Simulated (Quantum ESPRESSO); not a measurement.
# PbTe: electron bands

PbTe, cubic, space group Fm3̄m (No. 225); a = 6.462 Å. These bands were taken from a PBE calculation by Quantum ESPRESSO (a plane-wave cutoff of 1197 eV). Dots are the computed points. Zero is the top of the valence band.

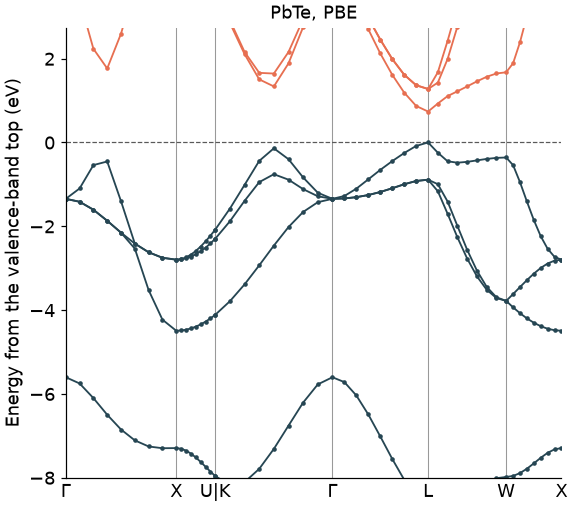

Both band edges lie at L on this path. The smallest gap on the path, 0.74 eV, is a vertical one to within 0.01 eV. The uppermost set of filled bands, three in number, spans 4.5 eV on these lines. Spin–orbit coupling is left out; with Pb and Te in the crystal it would split and shift some of these bands, gaps included.

Wall times in the study that this comes from, which may hold more runs than are used here (Quantum ESPRESSO's pw.x, PBE, TePb, 2 atoms, cutoff 88 Ry), all on 4 MPI ranks of Arm Neoverse V1, shared host:

| run | k-mesh | wall time |
| --- | --- | --- |
| SCF | 6×6×6 | 18 s |
| bands at fixed density | – | 12 s |

Each time is that of one step. Some steps read the files of earlier runs, which need not all be listed here.

[This study's Quantum ESPRESSO runs used version 7.5.]
